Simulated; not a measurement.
# Charge states of K_i in KF

A K interstitial, placed in a void with 8 neighbours (K_i) in KF (Fm3̄m), in a supercell of 54 atoms. The total energies were computed with HSE06. Formation energies are given with chemical potentials of the pure elements. For K this is the K-rich limit, where the defect costs the least; under F-rich conditions every energy is 5.60 eV higher. Each straight piece belongs to one charge state, whose charge is the slope; dots mark the transition levels.

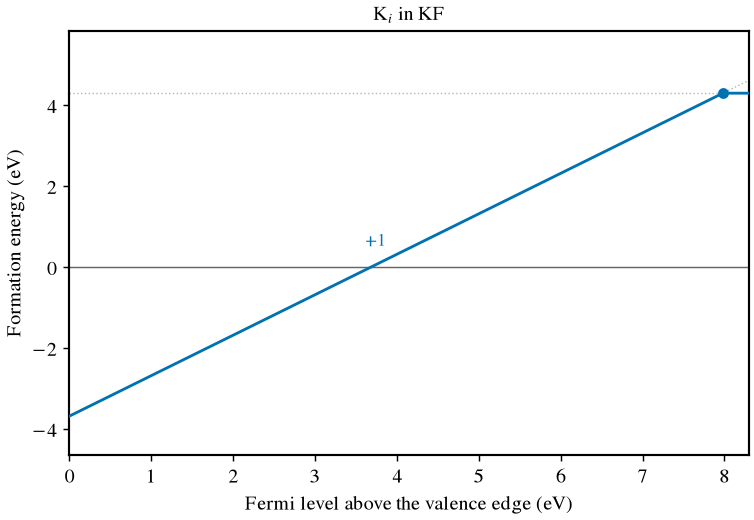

**Which charge state is the lowest with the Fermi level 1.7 eV above the valence edge, and what does the defect cost there?** +1, at −1.98 eV.

**Where is the level ε(+1/0)?** 7.98 eV above the valence edge, which is 0.31 eV below the conduction edge.

**Does it act as a donor or an acceptor when the Fermi level is in the middle of the gap?** As a donor: it is positively charged.

Where a line runs below zero the crystal would take up the defect until the Fermi level has moved. Charge states from +1 to −1 were run. In charge state −1 carriers would sit in a band of the host, so it is left out. Only this site was run; in some charge states another one may be lower. The corrections for finite cell size reach 0.62 eV. The gap is 8.29 eV in HSE06; for gaps this wide it too falls short as a rule.

Measured cost of this study's runs, whether or not they are used above, all on 4 threads of Arm Neoverse V2, shared host:

| run | level | formula | atoms | charge | k-mesh | cutoff | wall time |
| --- | --- | --- | --- | --- | --- | --- | --- |
| relaxation of atoms, from a saved state | HSE06 | K28F27 | 55 | -1 | 1×1×1 | 420 eV | 85 s |
| relaxation of atoms, from a saved state | HSE06, spin-polarised | K28F27 | 55 | 0 | 1×1×1 | 420 eV | 3.5 min |
| relaxation of atoms, from a saved state | HSE06 | K28F27 | 55 | +1 | 1×1×1 | 420 eV | 87 s |
| SCF, from a saved state | HSE06 | K28F27 | 55 | -1 | 1×1×1 | 420 eV | 4.7 min |
| SCF and fields at the nuclei, from a saved state | HSE06, spin-polarised | K28F27 | 55 | 0 | 1×1×1 | 420 eV | 10 min |
| SCF, from a saved state | HSE06 | K28F27 | 55 | +1 | 1×1×1 | 420 eV | 3.8 min |
| SCF | HSE06 | KF | 54 | 0 | 1×1×1 | 420 eV | 3.4 min |
| SCF | HSE06 | KF | 2 | 0 | 8×8×8 | 420 eV | 6 s |
| place-levels (post-processing) | HSE06 | K28F27 | 55 | 0 | – | – | 0.17 s |

Each time is that of one step. Some steps read the files of earlier runs, which need not all be listed here.
